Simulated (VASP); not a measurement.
# NiTe2: structure and properties in VASP

What structure and properties does r2SCAN give NiTe2, and how near are they to the measured ones? The steps: magnetic order: ferromagnetic, magnetic order: antiferromagnetic, q = (0, 0, 1/2), magnetic order: antiferromagnetic, q = (1/2, 1/2, 1/2), magnetic order: antiferromagnetic, q = (1/2, 1/2, 0), the orders side by side, full relaxation (r2SCAN), density, ELF and potential (r2SCAN), band structure (r2SCAN), density of states (r2SCAN), vibrations at Γ (r2SCAN) and band structure (r2SCAN + SOC). The start is a cell from a database of measured crystal structures.

Main program and level: VASP 6.6.1; r2SCAN, spin-polarised from a ferromagnetic start (one magnetic atom a cell); plane waves and PAW (Ni, Te), in the first sound run; inputs show where later runs differ.

Experimental background.

For NiTe2, CdI2-type trigonal (1T) (crystals grown from Te solution, 300 K), “Topological Type-II Dirac Fermions Approaching the Fermi Level in a Transition Metal Dichalcogenide NiTe2” (2018, arxiv:1808.07610) gives, by powder XRD, Rietveld: lattice constant a (a from Rietveld refinement) 3.855 ± 0.0009 Å; Raman mode (Eg (tentative assignment)) about 76 cm⁻¹ [tentative assignment: paper says the peak is probably the Eg mode].

The database entry behind the starting cell is an old determination (1938), so it need not match the best structure at ambient conditions.

## Step 1: Set-up

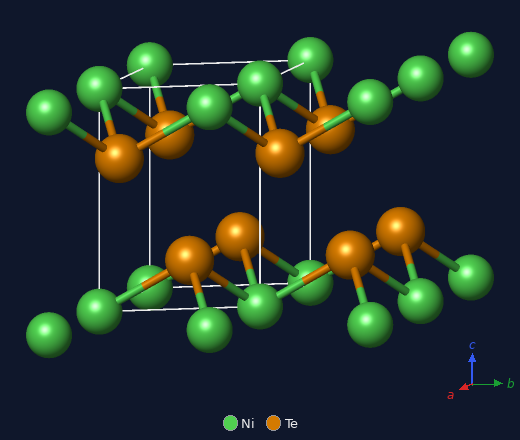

Start, viewed slightly off an axis; nickel green, tellurium orange. 2×2×1 cells are drawn. Bonds to atoms that aren't drawn are left out. Some periodic images of atoms are drawn too.

## Step 2: Magnetic order: ferromagnetic

The properties of a magnet depend on its order, so a few collinear patterns are compared first on the cell as listed, beginning with all moments parallel. r2SCAN adds the kinetic-energy density, costs more than a GGA and is run with LASPH.

Input file INCAR:

```
SYSTEM = NiTe2
PREC = Accurate
ENCUT = 400
EDIFF = 1E-06
NELM = 100
ISMEAR = 0
SIGMA = 0.05
LREAL = .FALSE.
ALGO = Normal
METAGGA = R2SCAN
LASPH = .TRUE.
NBANDS = 19
ISPIN = 2
MAGMOM = 1 0 0
LMAXMIX = 4
LORBIT = 11
LWAVE = .FALSE.
LCHARG = .FALSE.
KPAR = 8
ISIF = 2
```

Input file POSCAR:

```
NiTe2
1.0
    3.8690000000      0.0000000000      0.0000000000
   -1.9345000000      3.3506522872      0.0000000000
    0.0000000000      0.0000000000      5.3080000000
Ni Te
1 2
Direct
    0.0000000000      0.0000000000      0.0000000000
    0.3333333333      0.6666666667      0.2500000000
    0.6666666667      0.3333333333      0.7500000000
```

Input file KPOINTS:

```
Automatic mesh
0
Gamma
7 7 4
0 0 0
```

The projector-augmented-wave data sets are Ni and Te (PBE family, release 64).

Command:

```console
$ mpirun -np 8 vasp_std
```

What it wrote:

```text
[banner, memory and clock lines left out]
running    8 mpi-ranks, on    1 nodes
 distrk:  each k-point on    1 cores,    8 groups
 distr:  one band on    1 cores,    1 groups

 POSCAR found type information on POSCAR NiTe
 POSCAR found :  2 types and       3 ions
|                                                                             |
|           W    W    AA    RRRRR   N    N  II  N    N   GGGG   !!!           |
|           W    W   A  A   R    R  NN   N  II  NN   N  G    G  !!!           |
|           W    W  A    A  R    R  N N  N  II  N N  N  G       !!!           |
|           W WW W  AAAAAA  RRRRR   N  N N  II  N  N N  G  GGG   !            |
|           WW  WW  A    A  R   R   N   NN  II  N   NN  G    G                |
|           W    W  A    A  R    R  N    N  II  N    N   GGGG   !!!           |
|                                                                             |
|     For optimal performance we recommend to set                             |
|       NCORE = 2 up to number-of-cores-per-socket                            |
|     NCORE specifies how many cores store one orbital (NPAR=cpu/NCORE).      |
|     This setting can greatly improve the performance of VASP for DFT.       |
|     The default, NCORE=1 might be grossly inefficient on modern             |
|     multi-core architectures or massively parallel machines. Do your        |
|     Unfortunately you need to use the default for GW and RPA                |
|     calculations (for HF NCORE is supported but not extensively tested      |
|     yet).                                                                   |
|                                                                             |

|                                                                             |
|               ----> ADVICE to this user running VASP <----                  |
|                                                                             |
|     You enforced a specific xc type in the INCAR file but a different       |
|     [... a line on the potential file left out ...]
|     I HOPE YOU KNOW WHAT YOU ARE DOING!                                     |
|                                                                             |

 LDA part: xc-table for (None), standard interpolation
 POSCAR, INCAR and KPOINTS ok, starting setup
 FFT: planning ... GRIDC
 FFT: planning ... GRID_SOFT
 FFT: planning ... GRID
 WAVECAR not read
 entering main loop
       N       E                     dE             d eps       ncg     rms          rms(c)
DAV:   1     0.498655145762E+02    0.49866E+02   -0.75994E+03  2136   0.869E+02
DAV:   2    -0.605656286892E+02   -0.11043E+03   -0.10545E+03  2253   0.204E+02
DAV:   3    -0.673693499833E+02   -0.68037E+01   -0.66885E+01  2619   0.577E+01
DAV:   4    -0.675069222770E+02   -0.13757E+00   -0.13735E+00  2532   0.811E+00
DAV:   5    -0.675108892930E+02   -0.39670E-02   -0.39668E-02  2636   0.148E+00    0.140E+01
DAV:   6    -0.686445283659E+02   -0.11336E+01   -0.35956E+01  2360   0.110E+02    0.225E+01
DAV:   7    -0.636277382933E+02    0.50168E+01   -0.71136E+00  2731   0.615E+01    0.670E+00
DAV:   8    -0.635799095902E+02    0.47829E-01   -0.26859E+00  2679   0.293E+01    0.481E+00
DAV:   9    -0.634876504626E+02    0.92259E-01   -0.50585E-01  2687   0.103E+01    0.147E+00
DAV:  10    -0.634851006179E+02    0.25498E-02   -0.47421E-02  3085   0.299E+00    0.676E-01
DAV:  11    -0.634863609841E+02   -0.12604E-02   -0.52766E-03  2407   0.511E-01    0.344E-01
DAV:  12    -0.634866405902E+02   -0.27961E-03   -0.43018E-04  2730   0.257E-01    0.170E-01
DAV:  13    -0.634865183079E+02    0.12228E-03   -0.31046E-04  2524   0.292E-01    0.704E-02
DAV:  14    -0.634865583031E+02   -0.39995E-04   -0.14073E-04  2991   0.140E-01    0.620E-02
DAV:  15    -0.634865855017E+02   -0.27199E-04   -0.25910E-05  3224   0.561E-02    0.658E-02
DAV:  16    -0.634864721647E+02    0.11334E-03   -0.36915E-04  2453   0.274E-01    0.415E-02
DAV:  17    -0.634864550109E+02    0.17154E-04   -0.19787E-04  3283   0.181E-01    0.172E-02
DAV:  18    -0.634864678670E+02   -0.12856E-04   -0.25294E-05  2583   0.625E-02    0.156E-02
DAV:  19    -0.634864662555E+02    0.16114E-05   -0.31933E-05  2320   0.825E-02    0.515E-03
DAV:  20    -0.634864677800E+02   -0.15245E-05   -0.26939E-06  1939   0.227E-02    0.327E-03
DAV:  21    -0.634864675962E+02    0.18380E-06   -0.11506E-06  1106   0.156E-02
   1 F= -.63486468E+02 E0= -.63484980E+02  d E =-.297470E-02  mag=    -0.0000
```

Elapsed: 29 s, on 8 MPI ranks of AMD EPYC 9R45, shared host; peak memory 1.7 GiB.

The logs omit lines about the potential files and the build; timing stands in the text.

From OUTCAR (step 2):

```text
ion  position               nearest neighbor table
   1  0.000  0.000  0.000-   2 2.60   3 2.60   2 2.60   3 2.60   3 2.60   2 2.60
   2  0.333  0.667  0.250-   1 2.60   1 2.60   1 2.60   3 3.47   3 3.47   3 3.47   3 3.47   3 3.47
                             3 3.47
   3  0.667  0.333  0.750-   1 2.60   1 2.60   1 2.60   2 3.47   2 3.47   2 3.47   2 3.47   2 3.47
                             2 3.47

  LATTYP: Found a hexagonal cell.
 ALAT       =     3.8690000000
 C/A-ratio  =     1.3719307315

 Subroutine GETGRP returns: Found 12 space group operations
 (whereof 12 operations were pure point group operations)

The static configuration has the point symmetry D_3d.

 Found     28 irreducible k-points:

   k-points           NKPTS =     28   k-points in BZ     NKDIM =     28   number of bands    NBANDS=     19

   dimension x,y,z NGX =    28 NGY =   28 NGZ =   36
   dimension x,y,z NGXF=    56 NGYF=   56 NGZF=   72

   ENCUT  =  400.0 eV  29.40 Ry    5.42 a.u.   6.31  6.31  8.66*2*pi/ulx,y,z

   NELECT =      22.0000    total number of electrons

 k-points in reciprocal lattice and weights: Automatic mesh
   0.00000000  0.00000000  0.00000000       0.005
   0.14285714  0.00000000  0.00000000       0.031
   0.28571429  0.00000000  0.00000000       0.031
   0.42857143  0.00000000  0.00000000       0.031
   0.14285714  0.14285714  0.00000000       0.031
   0.28571429  0.14285714  0.00000000       0.061
   0.42857143  0.14285714  0.00000000       0.031
   0.28571429  0.28571429  0.00000000       0.031
   0.00000000  0.00000000  0.25000000       0.010
[...]
0.42857143  0.14285714  0.50000000       0.031
   0.28571429  0.28571429  0.50000000       0.031

 average (electrostatic) potential at core
       1 -89.0282       2 -91.9262       3 -91.9262

 E-fermi :   7.8203

 spin component 1
 k-point     1 :       0.0000    0.0000    0.0000
  band No.  band energies     occupation
    ...
      4       4.1683      1.00000
      5       4.1683      1.00000
      6       5.5735      1.00000
      7       5.5736      1.00000
      8       6.0094      1.00000
      9       8.1311      0.00000
     10       8.1311      0.00000
     11       8.8050      0.00000
     12       8.8051      0.00000
     13      10.2702      0.00000
    ...

 k-point     2 :       0.1429    0.0000    0.0000
  band No.  band energies     occupation
    ...
      6       5.3952      1.00000
      7       5.4840      1.00000
      8       5.8913      1.00000
      9       6.6698      1.00000
     10       7.2681      1.00000
     11       8.2812      0.00000
     12       9.4352      0.00000
     13      10.0112      0.00000
     14      12.8980      0.00000
     15      13.9566      0.00000
    ...

 k-point     3 :       0.2857    0.0000    0.0000
  band No.  band energies     occupation
    ...
      7       5.2624      1.00000
      8       5.5927      1.00000
      9       6.0657      1.00000
     10       6.3145      1.00000
     11       6.9732      1.00000
     12       9.0493      0.00000
     13       9.8175      0.00000
     14      11.9959      0.00000
     15      14.7273      0.00000
     16      14.8839      0.00000
    ...

 k-point     4 :       0.4286    0.0000    0.0000
  band No.  band energies     occupation
    ...
      7       4.9714      1.00000
      8       4.9976      1.00000
      9       5.7666      1.00000
     10       5.8286      1.00000
     11       6.1056      1.00000
     12       8.0389      0.00000
     13       9.9070      0.00000
     14      11.5094      0.00000
     15      14.1944      0.00000
     16      14.2536      0.00000
    ...

 k-point     5 :       0.1429    0.1429    0.0000
  band No.  band energies     occupation
    ...
      6       4.6538      1.00000
      7       5.2684      1.00000
      8       5.7065      1.00000
      9       6.1392      1.00000
     10       6.1723      1.00000
     11       8.3692      0.00000
     12       8.6870      0.00000
     13       9.5835      0.00000
     14      12.9774      0.00000
     15      13.7872      0.00000
    ...

 k-point     6 :       0.2857    0.1429    0.0000
  band No.  band energies     occupation
    ...
      7       4.9986      1.00000
      8       5.5216      1.00000
      9       5.7151      1.00000
     10       5.9249      1.00000
     11       7.0762      1.00000
     12       8.2480      0.00000
     13       8.9919      0.00000
     14      12.2170      0.00000
     15      13.2823      0.00000
     16      15.4711      0.00000
    ...

  Total       -0.3781529     -0.3781529     -0.3950670      0.0000000      0.0000000      0.0000000
  in kB       -8.8047894     -8.8047894     -9.1986138      0.0000000      0.0000000      0.0000000
  external PRESSURE =      -8.9360642 kB  Pullay stress =       0.0000000 kB

  energy-cutoff  :      400.00
  volume of cell :       68.81
      direct lattice vectors                 reciprocal lattice vectors
     3.869000000  0.000000000  0.000000000     0.258464720  0.149224675  0.000000000
    -1.934500000  3.350652287  0.000000000     0.000000000  0.298449351  0.000000000
     0.000000000  0.000000000  5.308000000     0.000000000  0.000000000  0.188394876

 POSITION                                       TOTAL-FORCE (eV/Angst)
 -----------------------------------------------------------------------------------
      0.00000      0.00000      0.00000        -0.000000      0.000000     -0.000000
     -0.00000      2.23377      1.32700        -0.000000     -0.000000     -0.310364
      1.93450      1.11688      3.98100         0.000000      0.000000      0.310364
 -----------------------------------------------------------------------------------
    total drift:                               -0.000000     -0.000000     -0.000000

  FREE ENERGIE OF THE ION-ELECTRON SYSTEM (eV)
  ---------------------------------------------------
  free  energy   TOTEN  =       -63.4864675962 eV

  energy  without entropy=      -63.4834928930  energy(sigma->0) =      -63.48498024

 total charge
# of ion       s       p       d       tot
------------------------------------------
    1        0.439   0.507   8.379   9.325
    2        1.406   1.902   0.060   3.367
    3        1.406   1.902   0.060   3.367
--------------------------------------------------
tot          3.251   4.310   8.498  16.060

 magnetization (x)
# of ion       s       p       d       tot
------------------------------------------
    1        0.000  -0.000  -0.000  -0.000
    2       -0.000   0.000   0.000  -0.000
    3       -0.000   0.000   0.000  -0.000
--------------------------------------------------
tot         -0.000   0.000  -0.000  -0.000

[... 6 further parts left out ...]
```

The k-mesh is coarse for a metal. The PAW data sets were made with PBE, which is usual practice but a small mismatch for other functionals.

Numbers from this step:

```yaml
scf_cycles: 21
electrons: 22
bands: 19
irreducible_k_points: 28
symmetry_operations: 12
free_energy_toten: -63.4865 eV
energy_at_zero_smearing: -63.4850 eV
fermi_energy: 7.820 eV
pressure: -0.8936 GPa
metallic: yes
```

The spin moment in the PAW sphere vanishes on all atoms.

Force by atom:

| atom | x (eV/Å) | y (eV/Å) | z (eV/Å) | size |
| --- | --- | --- | --- | --- |
| Ni1 | 0.000 | 0.000 | 0.000 | 0.000 |
| Te2 | 0.000 | 0.000 | -0.310 | 0.310 |
| Te3 | 0.000 | 0.000 | 0.310 | 0.310 |

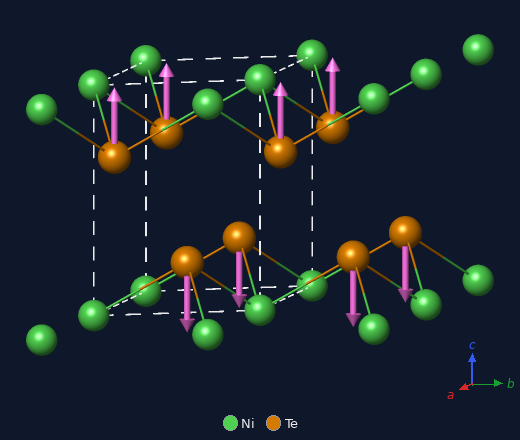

Force as arrows, the longest 0.310 eV/Å. Bonds to atoms that aren't drawn are left out. 2×2×1 cells are drawn. Some periodic images of atoms are drawn too.

The moments fall under 0.1 μB, and the mesh shows no gap.

(Continued in part 2 of 7.)

[Lines on the potential files, build, host, timing and source positions are cut from VASP's logs without a mark.]

[Logs are printed without paths, hosts, clocks, repeated set-up lines and the standing remarks that a program may print on its own settings, such as how far it seeks lower states.]

[Hosts, paths, dates, database ids (printed as entryN), source tags and the programs' standing remarks are cut or masked in the printed files.]

[A measured line is paired with the nearest computed mode of its activity, which favours agreement.]

[In band tables of VASP the shares of atoms and orbitals are scaled to a sum of 1 inside the atoms' spheres.]
